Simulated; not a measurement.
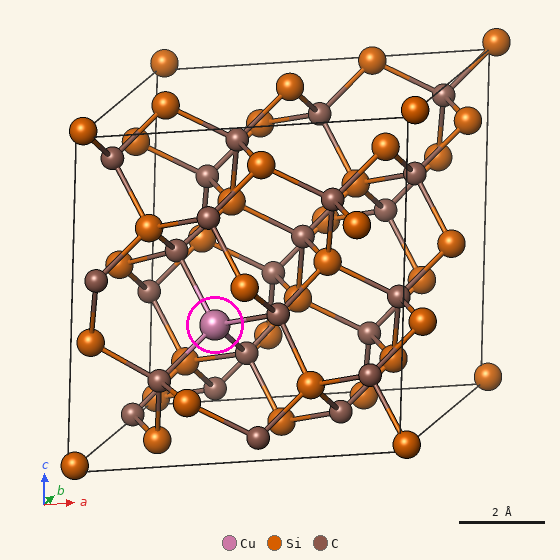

The crystal in a ball-and-stick representation, seen slightly off an axis. The supercell is drawn as a box. The host is SiC, in a cell of 48 sites, and the cell is neutral. A ring marks the defect's site.

**Name the defect and give its surroundings.**

Copper on a silicon site (a substitutional impurity). It is bonded to four C in a tetrahedral arrangement at about 2.0 Å.

Method used: DFT PBE, scalar-relativistic, plane waves, PAW. It ran with a cutoff energy of 420 eV, the zone sampled with 2×2×2 points, Gaussian smearing of 0.01 eV, collinear spins.

**Is the defect magnetic?**

Yes, 3.0 μB in the cell.

The atoms were relaxed in the host's cell with DFT PBE, scalar-relativistic, plane waves, PAW.

The PBE relaxation behind this (48 atoms in its input) took 23 s (wall time) on 4 threads of AMD EPYC 9R14 (Zen 4), with a peak memory of 1.8 GiB. The machine was shared, and the program was a development build.
